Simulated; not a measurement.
# How far exchange reaches in Ni[N(CN)₂]₂

Ni[N(CN)₂]₂, orthorhombic, space group Pnnm (No. 58), a = 6.049 Å, b = 7.060 Å and c = 7.270 Å. The couplings belong to the ferromagnetic state, computed with PBEsol+U (a plane-wave cutoff of 420 eV and 4 × 4 × 4 k-points), with U = 6 eV on Ni d; the moments are 1.69 μB on Ni, counted near the atoms alone. They come from small turns of the moments, whose directions were held while everything else could respond. Energies follow E = −Σ J(ij) e(i)·e(j) over all i ≠ j (each pair enters twice) with unit vectors e; J > 0 favours parallel moments.

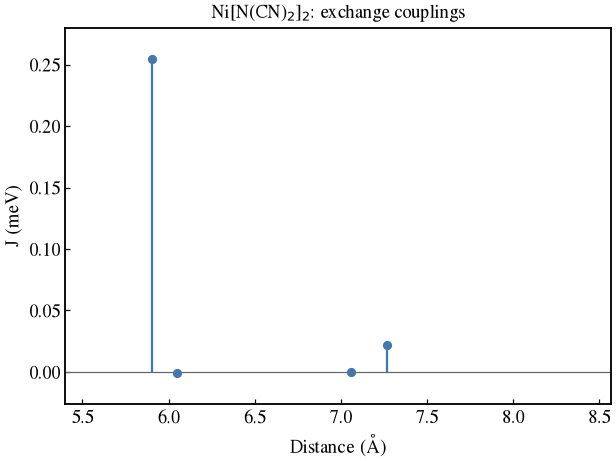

The strongest coupling, 0.25 meV, joins Ni–Ni pairs 5.90 Å apart (8 neighbours) and favours parallel moments. The next strongest, 0.02 meV at 7.27 Å, also favours parallel moments. No pair farther apart than 5.90 Å has more than a tenth of the largest coupling. As a check, another collinear order lies 3.96 meV a magnetic atom higher in a self-consistent run, and 4.07 meV by the couplings. This is the order of the calculation; it isn't set against experiment here. The cell is a computed one from the Materials Project, not a measured one.

Measured cost of the runs behind these results (PBEsol+U, spin-polarised, NiC4N6, 22 atoms, k-mesh 4×4×4, cutoff 420 eV), all on 16 threads of Arm Neoverse V2, shared host:

| run | wall time |
| --- | --- |
| SCF | 12 s |
| SCF, exchange couplings and bands, from a saved state | 4.8 min |

Each time is that of one step. Some steps read the files of earlier runs, which need not all be listed here.
